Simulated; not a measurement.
# SrEuTiNbO6 (F-43m): melt, quench and glass, part 2 of 4

What does a liquid and a glass of the formula of SrEuTiNbO6 (F-43m) look like? Random packing, a short run at 3794 K, a quench and a relaxation.

DFT PBE, scalar-relativistic, plane waves, PAW. The steps go on from the part before.

### 8 Snapshots as a file

Extended XYZ, with forces in eV/Å:

```xyz
10
Lattice="5.166 0.000 0.000 0.000 5.166 0.000 0.000 0.000 5.166" Properties=species:S:1:pos:R:3:forces:R:3 pbc="T T T" time_fs=60.0 T=2836 dE=3.5932
Eu    3.755    3.018    5.450   -3.865    2.369   -1.123
Nb    2.413    5.355    2.056    2.183    0.462    2.037
O     3.320    0.235    0.391   -0.426    0.001   -0.265
O     0.832    0.402    2.959   -1.706    2.429   -1.063
O     3.861    1.899    2.194   -3.164   -3.352   -0.422
O     2.571    4.043    3.477    1.395   -0.414   -1.583
O     0.107    1.845    4.739    0.976   -2.253    3.781
O     0.542    4.224    0.956    1.162   -0.560   -0.536
Sr    0.190    3.152    3.053    2.874    1.704    0.520
Ti    5.051    0.692    1.174    0.570   -0.387   -1.346
10
Lattice="5.166 0.000 0.000 0.000 5.166 0.000 0.000 0.000 5.166" Properties=species:S:1:pos:R:3:forces:R:3 pbc="T T T" time_fs=120.0 T=4193 dE=3.7095
Eu    3.809    2.994    5.366   -4.868    2.465   -1.152
Nb    2.428    5.796    2.492    0.261   -1.921   -1.224
O     2.727    0.911    0.702    1.195    0.377   -0.760
O     0.693    0.739    3.089    0.764   -0.714   -0.093
O     3.746    1.789    2.850   -0.967    1.661    1.911
O     3.491    4.270    2.458   -0.362   -0.766   -0.462
O     0.351    2.098    5.787    1.568   -3.512    0.476
O     0.816    4.286    0.894   -0.332    1.789    0.105
Sr    0.279    3.187    3.015    1.938    0.709    0.536
Ti    4.861    0.494    1.127    0.803   -0.089    0.662
10
Lattice="5.166 0.000 0.000 0.000 5.166 0.000 0.000 0.000 5.166" Properties=species:S:1:pos:R:3:forces:R:3 pbc="T T T" time_fs=180.0 T=3806 dE=4.5850
Eu    3.077    3.006    5.401    0.112    3.873    5.222
Nb    2.177    5.508    2.903    0.582    3.925   -0.242
O     2.458    0.873    1.193    0.573    0.416   -0.435
O     0.171    0.538    2.618    3.533    1.337    6.985
O     2.918    1.856    3.957   -1.431   -6.326   -6.360
O     3.253    4.095    2.230    1.188   -0.272    1.674
O     0.050    2.061    5.672   -1.505   -3.798   -0.295
O     0.381    4.142    0.777    0.956    1.499   -2.123
Sr    0.409    3.256    3.261   -1.425   -2.629    0.289
Ti    4.644    0.380    1.141   -2.584    1.975   -4.714
10
Lattice="5.166 0.000 0.000 0.000 5.166 0.000 0.000 0.000 5.166" Properties=species:S:1:pos:R:3:forces:R:3 pbc="T T T" time_fs=240.0 T=5125 dE=3.6615
Eu    3.168    3.127    5.243   -2.694    2.782    0.937
Nb    2.135    5.451    2.877    2.789   -5.373   -0.359
O     2.550    1.021    1.353    2.056    1.176   -5.057
O     0.418    0.670    2.368   -0.390   -0.181    4.064
O     2.916    1.494    3.797    0.966    2.088    3.072
O     3.719    4.175    2.351   -1.426   -0.070   -0.316
O    -0.221    2.025    5.459    2.486    3.418   -1.713
O     0.684    4.383    0.259   -1.024    1.169   -0.650
Sr    0.257    2.752    2.931   -0.480    3.771    1.140
Ti    4.665    0.572    0.930   -2.284   -8.780   -1.118
10
Lattice="5.166 0.000 0.000 0.000 5.166 0.000 0.000 0.000 5.166" Properties=species:S:1:pos:R:3:forces:R:3 pbc="T T T" time_fs=300.0 T=4995 dE=2.4897
Eu    3.188    3.343    5.293   -1.183    0.950    1.706
Nb    2.180    5.949    2.685    4.579   -2.903    1.064
O     2.514    0.784    0.808    0.851   -0.595    1.613
O     0.462    0.322    2.552   -0.929    0.591   -1.427
O     2.171    2.158    4.146   -2.200   -3.310   -5.628
O     3.382    4.379    2.836   -1.120    2.555   -0.234
O    -0.267    2.055    5.535    0.386   -1.941    0.653
O     0.450    4.354   -0.064   -1.033    0.863    0.192
Sr    0.073    2.868    2.767    0.000    1.792    1.215
Ti    4.546    0.355    0.775    0.649    2.000    0.847
10
Lattice="5.166 0.000 0.000 0.000 5.166 0.000 0.000 0.000 5.166" Properties=species:S:1:pos:R:3:forces:R:3 pbc="T T T" time_fs=360.0 T=5596 dE=3.5087
Eu    2.963    3.339    5.294   -1.394    2.115    0.713
Nb    2.001    5.757    2.792   -2.172    4.183   -4.301
O     2.256    1.502    0.973    1.005   -3.698    2.005
O     0.189    0.546    2.514   -1.250   -0.403   -0.253
O     2.073    2.120    3.632   -0.311    1.310    1.293
O     2.806    4.401    3.407    2.940   -3.718    0.996
O    -0.472    2.048    5.030   -0.343   -1.648    1.604
O    -0.007    4.487    0.261   -2.079    0.997    1.135
Sr   -0.263    2.783    2.992    1.112    3.785   -0.624
Ti    4.174    0.809    0.982    2.492   -2.922   -2.569
10
Lattice="5.166 0.000 0.000 0.000 5.166 0.000 0.000 0.000 5.166" Properties=species:S:1:pos:R:3:forces:R:3 pbc="T T T" time_fs=420.0 T=1975 dE=2.4176
Eu    2.478    3.248    5.359   -1.149    0.400   -0.084
Nb    2.039    5.921    2.659    0.936   -1.901    4.805
O     2.409    0.240    0.900   -1.961    1.359    1.106
O     0.397    0.063    2.913   -0.200    1.614   -1.804
O     1.761    2.500    3.477    0.173   -1.802   -1.458
O     3.170    4.911    3.853   -0.916    1.055   -2.393
O    -0.772    2.014    5.073    1.107    1.759   -2.116
O    -0.169    4.142    0.381   -0.400    2.970    1.217
Sr   -0.532    2.862    2.950    0.482    2.874   -0.476
Ti    4.188    0.676    0.768    1.928   -8.327    1.204
10
Lattice="5.166 0.000 0.000 0.000 5.166 0.000 0.000 0.000 5.166" Properties=species:S:1:pos:R:3:forces:R:3 pbc="T T T" time_fs=480.0 T=2945 dE=2.3612
Eu    2.108    3.426    5.308   -2.192   -1.645   -1.023
Nb    1.962    5.921    2.771   -1.689   -2.082   -3.199
O     2.412    1.132    0.613   -3.960   -0.668    4.475
O     0.077    0.444    2.495    3.555   -0.287    0.919
O     2.053    2.483    3.040    0.545    2.071    1.245
O     3.144    5.059    4.023   -1.404   -1.093   -2.910
O    -0.455    1.920    5.636    1.191    1.350   -1.035
O    -0.089    4.068    0.381    1.607    2.379   -0.273
Sr   -0.438    3.149    2.604   -1.362    0.293    0.487
Ti    4.014    0.417    0.461    3.710   -0.317    1.313
```

### 9 The quench, with velocities drawn anew

Input file input.yaml:

```yaml
crystal:
  lattice:
    - [5.165810232, 0.0, 0.0]
    - [0.0, 5.165810232, 0.0]
    - [0.0, 0.0, 5.165810232]
  atoms:
    - { symbol: Eu, position: [0.4080094428, 0.6632462523, 0.0276180848], spin: 7.39 }
    - { symbol: Nb, position: [0.3797254201, 0.1461548282, 0.5364476877] }
    - { symbol: O, position: [0.466920954, 0.2192062148, 0.1185788695] }
    - { symbol: O, position: [0.0149061194, 0.0860261528, 0.4829911969] }
    - { symbol: O, position: [0.3973420432, 0.4806748305, 0.5884687385] }
    - { symbol: O, position: [0.6085407713, 0.9793648274, 0.7787425143] }
    - { symbol: O, position: [0.9118374572, 0.3716322632, 0.0910233618] }
    - { symbol: O, position: [0.9826768414, 0.7874961568, 0.0737880316] }
    - { symbol: Sr, position: [0.9151555925, 0.6095472891, 0.5040058588] }
    - { symbol: Ti, position: [0.7769623503, 0.080658285, 0.0892120135] }
basis:
  ecutwfc: 420
kpoints:
  mp_grid: { grid: [1, 1, 1] }
hamiltonian:
  xc: pbe
scf:
  occupations: { method: gaussian, width: 0.1 }
  lower_state_search: "off"
  convergence: { dr2_threshold: 1.0e-06 }
output:
  forces: true
  stress: true
  eigenvalues: true
  populations: true
magnetization:
  spin_polarized: true
md:
  timestep: 2.0
  n_steps: 240
  ensemble: nvt_langevin
  friction: 0.04
  temperature: 3794
  initial_velocities: maxwell_boltzmann
  seed: 501133
  temperature_schedule: [{ n_steps: 240, end_temperature: 300 }]
```

Started as:

```
> dft run input.yaml --threads 8 --pin off --max-ram 14336MiB --backend cpu --events-out ev --progress --plain --runs-dir out
```

Output (excerpt; [...] marks lines left out):

```text
Warning: md: disabling space-group detection — thermal motion breaks the input geometry's symmetry, so no spatial operation reduces the k-mesh or symmetrises the density; time reversal is kept, so that k and −k are solved as one point where they differ and the mesh holds both, and exact [...]
Warning: scf.convergence.dr2_threshold = 1e-6 eV is looser than this run's default, which is 1e-7 eV or tighter. The error in the forces grows as the threshold's square root, so leave the key out unless less accurate forces are enough
Warning: output.stress: scf.convergence.dr2_threshold = 1e-6 eV is looser than the 1e-9 eV advised for a printed stress (1e-10 eV for each atom of the cell: 10). What an SCF threshold leaves in a stress goes as its square root, and in the free energy as the threshold itself, and one [...]
Warning: RAYON_NUM_THREADS=8 ignored (pool sized by the plan → 8); use --threads N
[...]
md step     7: t =    14.00 fs  T =  4788.7 K (target 3699.4 K)  F+E_penalty+E_count = -22775.01802050 eV  E_kin = 6.189829 eV  P_inst = 20.9612 GPa  (11 SCF iters)
[...]
md step    14: t =    28.00 fs  T =  3304.5 K (target 3597.5 K)  F+E_penalty+E_count = -22774.47359277 eV  E_kin = 4.271437 eV  P_inst = 31.5531 GPa  (10 SCF iters)
[...]
md step    21: t =    42.00 fs  T =  2542.9 K (target 3495.6 K)  F+E_penalty+E_count = -22774.15212027 eV  E_kin = 3.287000 eV  P_inst = 30.5693 GPa  (10 SCF iters)
[...]
md step    28: t =    56.00 fs  T =  2343.6 K (target 3393.6 K)  F+E_penalty+E_count = -22774.80864246 eV  E_kin = 3.029395 eV  P_inst = 27.7814 GPa  (9 SCF iters)
md step    29: t =    58.00 fs  T =  2527.5 K (target 3379.1 K)  F+E_penalty+E_count = -22775.20606902 eV  E_kin = 3.267104 eV  P_inst = 26.5214 GPa  (9 SCF iters)
md step    30: t =    60.00 fs  T =  2731.6 K (target 3364.5 K)  F+E_penalty+E_count = -22775.43048299 eV  E_kin = 3.530887 eV  P_inst = 25.6814 GPa  (10 SCF iters)
```

### 10 The log goes on: quench, thermostat set-point from 3794 to 300 K

Output, continued (excerpt; [...] marks lines left out):

```text
md step    31: t =    62.00 fs  T =  3243.0 K (target 3350.0 K)  F+E_penalty+E_count = -22775.45340180 eV  E_kin = 4.191916 eV  P_inst = 25.8400 GPa  (10 SCF iters)
[...]
md step    59: t =   118.00 fs  T =  2823.7 K (target 2942.3 K)  F+E_penalty+E_count = -22775.61638981 eV  E_kin = 3.649975 eV  P_inst = 17.3201 GPa  (12 SCF iters)
[...]
md step   143: t =   286.00 fs  T =  1350.0 K (target 1719.4 K)  F+E_penalty+E_count = -22776.93226266 eV  E_kin = 1.745035 eV  P_inst = 12.3537 GPa  (9 SCF iters)
md step   144: t =   288.00 fs  T =  1396.3 K (target 1704.9 K)  F+E_penalty+E_count = -22776.96638672 eV  E_kin = 1.804807 eV  P_inst = 12.5092 GPa  (9 SCF iters)
md step   145: t =   290.00 fs  T =  1471.2 K (target 1690.3 K)  F+E_penalty+E_count = -22777.03135810 eV  E_kin = 1.901658 eV  P_inst = 12.8280 GPa  (9 SCF iters)
```

### 11 The log goes on: quench, thermostat set-point from 3794 to 300 K

Output, continued (excerpt; [...] marks lines left out):

```text
md step   146: t =   292.00 fs  T =  1394.4 K (target 1675.8 K)  F+E_penalty+E_count = -22777.10663807 eV  E_kin = 1.802408 eV  P_inst = 13.0895 GPa  (9 SCF iters)
[...]
md step   169: t =   338.00 fs  T =   779.3 K (target 1340.9 K)  F+E_penalty+E_count = -22776.78198179 eV  E_kin = 1.007355 eV  P_inst = 11.6102 GPa  (11 SCF iters)
[...]
--- Löwdin populations: 10 sites ---
  site symbol       q [e]    m [muB]
     0     Eu     16.6577     6.4968
     1     Nb     11.7975    -0.2821
     2      O      6.5247    -0.0126
     3      O      6.6881    -0.0207
     4      O      6.5879    -0.0337
     5      O      6.7814    -0.0285
     6      O      6.6480    -0.0221
     7      O      6.7736    -0.0581
     8     Sr      8.2848    -0.0525
     9     Ti     10.7223     0.0254
  spilling = 0.006068 (of n_electrons = 88.000000)
```

Run time: 2.5 min. Hardware: 8 threads of Arm Neoverse V2, shared host; peak memory 0.44 GiB.

### 12 The trajectory

One step in 10; energies are changes from step 0; msd is the mean square displacement from the start, the centre of mass held:

| time (fs) | T (K) | potential energy change (meV/atom) | pressure (GPa) | msd O (Å²) | msd Ti (Å²) | msd Eu (Å²) | msd Nb (Å²) |
| --- | --- | --- | --- | --- | --- | --- | --- |
| 0.0 | 3415 | 0.0 | 22.3 | 0.000 | 0.000 | 0.000 | 0.000 |
| 20.0 | 5078 | -176.5 | 21.4 | 0.150 | 0.012 | 0.027 | 0.023 |
| 40.0 | 2581 | -45.9 | 30.4 | 0.387 | 0.078 | 0.078 | 0.134 |
| 60.0 | 2732 | -134.6 | 25.7 | 0.429 | 0.104 | 0.067 | 0.174 |
| 80.0 | 1880 | -31.8 | 14.3 | 0.609 | 0.080 | 0.095 | 0.157 |
| 100.0 | 2866 | -144.3 | 27.0 | 0.610 | 0.103 | 0.077 | 0.105 |
| 120.0 | 2644 | -175.2 | 16.6 | 0.922 | 0.134 | 0.068 | 0.055 |
| 140.0 | 2446 | -242.6 | 26.5 | 1.104 | 0.180 | 0.092 | 0.107 |
| 160.0 | 1784 | -217.9 | 16.1 | 1.253 | 0.363 | 0.134 | 0.100 |
| 180.0 | 2042 | -284.9 | 15.0 | 1.185 | 0.288 | 0.158 | 0.062 |
| 200.0 | 1433 | -238.9 | 18.1 | 1.083 | 0.350 | 0.201 | 0.093 |
| 220.0 | 2216 | -218.7 | 9.0 | 1.217 | 0.483 | 0.213 | 0.142 |
| 240.0 | 2581 | -291.1 | 15.3 | 1.405 | 0.410 | 0.148 | 0.101 |
| 260.0 | 2572 | -344.5 | 11.8 | 1.329 | 0.436 | 0.201 | 0.160 |
| 280.0 | 1745 | -286.3 | 11.6 | 1.292 | 0.454 | 0.303 | 0.298 |
| 300.0 | 1576 | -308.1 | 13.1 | 1.172 | 0.558 | 0.324 | 0.259 |
| 320.0 | 978 | -252.2 | 11.4 | 1.208 | 0.558 | 0.355 | 0.175 |
| 340.0 | 880 | -277.7 | 12.2 | 1.146 | 0.417 | 0.335 | 0.152 |
| 360.0 | 1597 | -299.6 | 20.9 | 1.090 | 0.436 | 0.300 | 0.114 |
| 380.0 | 1332 | -305.1 | 19.5 | 1.095 | 0.394 | 0.228 | 0.143 |
| 400.0 | 927 | -390.2 | 12.3 | 1.281 | 0.427 | 0.187 | 0.151 |
| 420.0 | 1234 | -360.5 | 17.8 | 1.430 | 0.479 | 0.178 | 0.195 |
| 440.0 | 781 | -339.8 | 12.7 | 1.693 | 0.605 | 0.159 | 0.191 |
| 460.0 | 734 | -339.2 | 15.0 | 1.753 | 0.637 | 0.153 | 0.150 |
| 480.0 | 621 | -359.3 | 12.9 | 1.841 | 0.518 | 0.125 | 0.094 |

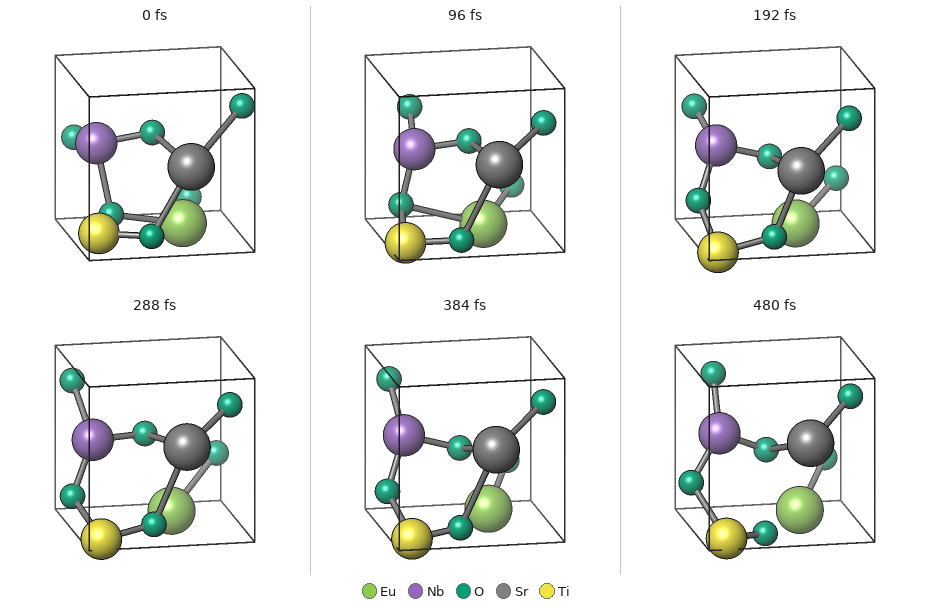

Six frames of the run, seen slightly off an axis. Each atom of the cell is drawn once. Atoms are followed across the cell's faces. Sticks are the contacts of the first frame, kept unless stretched by 40 %.

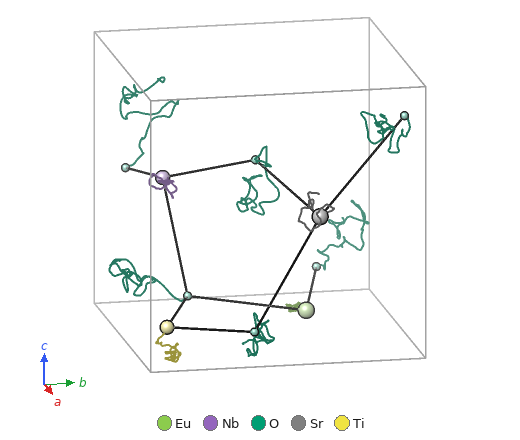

The track of every atom over the whole run, drawn from its starting place (pale balls).

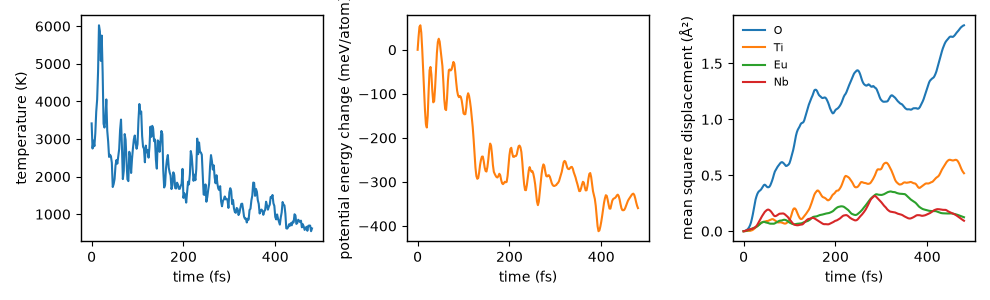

Time series of the run, each on its own scale.

### 13 Frames from the trajectory

Positions (Å) and forces (eV/Å):

```xyz
10
Lattice="5.166 0.000 0.000 0.000 5.166 0.000 0.000 0.000 5.166" Properties=species:S:1:pos:R:3:forces:R:3 pbc="T T T" time_fs=60.0 T=2732 dE=-1.3457
Eu    1.929    3.282    0.196    0.531   -1.638   -1.857
Nb    2.280    0.867    2.488    1.140   -2.030    2.413
O     2.247    0.357    0.701   -2.243    0.473    0.150
O     0.701    0.640    3.188   -1.666   -0.577    0.110
O     2.576    2.474    3.299   -0.351    0.452   -0.606
O     3.406    4.877    3.593   -0.758    0.451    0.114
O     4.234    1.900    0.024    1.300    1.053    0.792
O     5.175    4.071    0.723   -0.750    2.435   -0.094
Sr    4.885    3.207    2.848   -0.621   -0.911    0.103
Ti    3.971    0.230    0.179    3.419    0.292   -1.126
10
Lattice="5.166 0.000 0.000 0.000 5.166 0.000 0.000 0.000 5.166" Properties=species:S:1:pos:R:3:forces:R:3 pbc="T T T" time_fs=120.0 T=2644 dE=-1.7524
Eu    1.884    3.298    0.153   -0.365   -1.107   -1.209
Nb    2.195    0.807    2.763   -1.075    3.549    0.927
O     2.365    0.264    0.923   -0.934   -0.049    2.411
O     0.646    1.319    3.860    2.096   -1.440   -0.822
O     2.294    2.875    2.411    0.045   -4.398   -0.180
O     3.266    4.706    3.836   -1.492   -0.225   -1.923
O     4.015    2.071    0.631    0.335    1.109   -0.703
O     5.313    4.499    0.809   -2.629    1.014   -1.035
Sr    4.870    3.135    2.564   -1.414    0.472    1.944
Ti    3.955    0.423    0.109    5.433    1.075    0.589
10
Lattice="5.166 0.000 0.000 0.000 5.166 0.000 0.000 0.000 5.166" Properties=species:S:1:pos:R:3:forces:R:3 pbc="T T T" time_fs=180.0 T=2042 dE=-2.8493
Eu    1.744    3.292    0.047    1.394    0.699   -2.161
Nb    2.205    0.753    2.735    0.370   -0.886   -1.647
O     2.970   -0.253    1.236    0.488    0.972    1.357
O     0.676    0.443    3.699    1.357    0.502   -0.823
O     1.812    2.551    2.086    1.895   -3.752    1.171
O     3.497    4.577    3.869   -2.096   -1.571   -2.320
O     4.516    2.103    0.267   -0.606    0.428   -0.361
O     5.699    4.825    0.920   -1.927   -0.396    0.400
Sr    4.802    2.849    2.486   -2.139    2.595    1.395
Ti    4.333    0.362   -0.064    1.264    1.409    2.988
10
Lattice="5.166 0.000 0.000 0.000 5.166 0.000 0.000 0.000 5.166" Properties=species:S:1:pos:R:3:forces:R:3 pbc="T T T" time_fs=240.0 T=2581 dE=-2.9112
Eu    1.766    3.223    0.136   -0.745   -0.408    1.126
Nb    2.303    0.486    2.893    1.412   -3.846   -0.021
O     2.815   -0.143    1.219    2.903   -0.259   -0.430
O     0.910    0.464    4.076   -2.660    0.172    1.316
O     2.199    2.109    2.245   -0.705    3.846   -1.010
O     3.196    4.231    4.111    2.217    1.546   -1.999
O     4.280    2.201    0.214    0.340   -0.487    0.709
O     5.691    4.826    1.431   -2.715   -0.438   -0.529
Sr    4.569    2.836    2.730    0.490    1.553    0.209
Ti    4.477    0.484    0.179   -0.538   -1.679    0.630
10
Lattice="5.166 0.000 0.000 0.000 5.166 0.000 0.000 0.000 5.166" Properties=species:S:1:pos:R:3:forces:R:3 pbc="T T T" time_fs=300.0 T=1576 dE=-3.0811
Eu    1.591    3.171    0.130    1.293    0.940    0.097
Nb    2.485    0.590    2.697   -2.723   -0.526    3.806
O     2.735   -0.100    1.129    2.007   -1.158   -2.876
O     0.942    0.249    4.050    0.110    0.333   -0.250
O     1.922    2.335    2.657    0.333    0.598   -0.962
O     3.490    4.547    3.858   -0.439    0.016    1.000
O     4.364    2.059    0.519   -0.150    1.326    0.172
O     5.564    4.881    1.392   -2.041   -1.335   -0.373
Sr    4.703    2.977    2.927    0.633    0.505   -1.381
Ti    4.569    0.387    0.026    0.976   -0.699    0.766
10
Lattice="5.166 0.000 0.000 0.000 5.166 0.000 0.000 0.000 5.166" Properties=species:S:1:pos:R:3:forces:R:3 pbc="T T T" time_fs=360.0 T=1597 dE=-2.9959
Eu    1.636    3.314    0.126    2.708   -0.570   -0.389
Nb    2.355    0.681    2.812    1.638    0.169    2.214
O     2.785   -0.049    1.268   -0.320   -1.449   -1.997
O     0.991    0.446    4.150   -1.090   -0.791    0.210
O     1.988    2.429    2.532    0.150    0.812   -0.756
O     3.578    4.706    3.893   -0.372   -1.253   -0.042
O     4.327    2.092    0.413    0.347   -0.687   -0.213
O     5.260    4.502    1.240    2.899   -3.551    4.236
Sr    4.892    2.972    2.824   -1.714    0.173    1.024
Ti    4.599    0.276    0.150   -4.246    7.146   -4.288
10
Lattice="5.166 0.000 0.000 0.000 5.166 0.000 0.000 0.000 5.166" Properties=species:S:1:pos:R:3:forces:R:3 pbc="T T T" time_fs=420.0 T=1234 dE=-3.6049
Eu    1.755    3.379    0.182    0.916   -1.512   -1.103
Nb    2.455    0.653    2.832   -2.466    0.553    1.174
O     2.789   -0.262    1.370    0.871    0.118   -1.143
O     1.020    0.787    4.302   -0.057   -0.114   -0.747
O     1.821    2.259    2.175    0.039    1.099   -0.053
O     3.417    4.554    3.928    0.306    0.090    1.730
O     4.064    2.158    0.125   -0.601    1.293    0.816
O     5.249    4.437    0.950    0.374   -0.461    2.081
Sr    4.733    2.921    3.047    0.863    0.351   -1.562
Ti    4.422    0.479    0.013   -0.244   -1.417   -1.193
10
Lattice="5.166 0.000 0.000 0.000 5.166 0.000 0.000 0.000 5.166" Properties=species:S:1:pos:R:3:forces:R:3 pbc="T T T" time_fs=480.0 T=621 dE=-3.5931
Eu    1.801    3.394    0.167    0.150    0.987   -0.176
Nb    2.279    0.789    2.847    1.101   -1.296    0.532
O     2.895   -0.218    1.498   -0.627    0.389    0.358
O     0.996    0.859    4.400   -0.739    0.178   -0.110
O     1.721    2.363    2.108   -0.408    0.057    0.961
O     3.366    4.650    4.090    0.200    1.085    0.147
O     3.482    1.969   -0.069    1.164    0.549   -0.318
O     5.284    4.517    1.337    0.492    0.488   -1.459
Sr    4.724    3.129    3.034   -0.412   -0.469   -0.380
Ti    4.540    0.545    0.113   -0.920   -1.969    0.445
```

### 14 Relaxing the quenched cell, volume free

Input file input.yaml:

```yaml
crystal:
  lattice:
    - [5.165810232, 0.0, 0.0]
    - [0.0, 5.165810232, 0.0]
    - [0.0, 0.0, 5.165810232]
  atoms:
    - { symbol: Eu, position: [0.3487087699, 0.65702561, 0.0324138277], spin: 7.39 }
    - { symbol: Nb, position: [0.441080292, 0.152813865, 0.5512165882] }
    - { symbol: O, position: [0.5604090462, 0.9578254315, 0.2900010966] }
    - { symbol: O, position: [0.1927234141, 0.1663325184, 0.8518127995] }
    - { symbol: O, position: [0.3332136303, 0.457352483, 0.407972846] }
    - { symbol: O, position: [0.6515451682, 0.9000769317, 0.7917980429] }
    - { symbol: O, position: [0.6740981049, 0.3811359513, 0.9867144062] }
    - { symbol: O, position: [0.0228820994, 0.874349529, 0.2589077481] }
    - { symbol: Sr, position: [0.9144592577, 0.6056999148, 0.5872868867] }
    - { symbol: Ti, position: [0.8788696662, 0.1055141024, 0.0219298903] }
basis:
  ecutwfc: 420
kpoints:
  mp_grid: { grid: [1, 1, 1] }
hamiltonian:
  xc: pbe
scf:
  occupations: { method: gaussian, width: 0.05 }
  lower_state_search: "off"
output:
  forces: true
  stress: true
  eigenvalues: true
  populations: true
  hubbard: { sites: [{ species: Eu, l: f }] }
magnetization:
  spin_polarized: true
relax:
  adjacent_minimum: "off"
  f_tol: 0.05
  max_steps: 45
  cell: { stress_tol: 0.3, fix: [shape] }
```

Started as:

```
> dft run input.yaml --threads 8 --pin off --max-ram 14336MiB --backend cpu --events-out ev --progress --plain --runs-dir out
```

Output (excerpt; [...] marks lines left out):

```text
Warning: RAYON_NUM_THREADS=8 ignored (pool sized by the plan → 8); use --threads N
Eu: projections on atomic orbitals take those of the free atom [Kr 4d10] 4f7 5s2 5p6 5d0 6s2, of charge +0.00 (hamiltonian.pseudopotentials.projection_atoms); the dataset's partial waves leave at most 1.0e-3 of an orbital's norm unspanned inside its sphere
[...]
[... 2 set-up lines as earlier in the session ...]
[...]
Starting moments: Σ|m| = 7.39 μB on 1 of 10 sites; this step starts from the density that it was given
[...]
spin=Collinear: Resta preconditioning applied to the charge; magnetization (m = ρ↑ − ρ↓) channel mixes plain (no charge-response kernel on spin).
[...]
SCF iter   3: F=—  HF=-22777.475495 eV  |F-HF|=—  |Δ(HF+E_count)|=   9.06e-1  Δρ=6.58e-2 (↑6.58e-2 ↓4.07e-2)  dr2=3.62e0  dr2_m=3.48e0  M=6.000 μB ∫|m|=7.969 μB  β_m=0.14  ethr=3.04e-3  ⟨swp⟩=6.0  Hψ=311  notcnv=0  defer=11
```

(Part 2 of 4 ends here.)
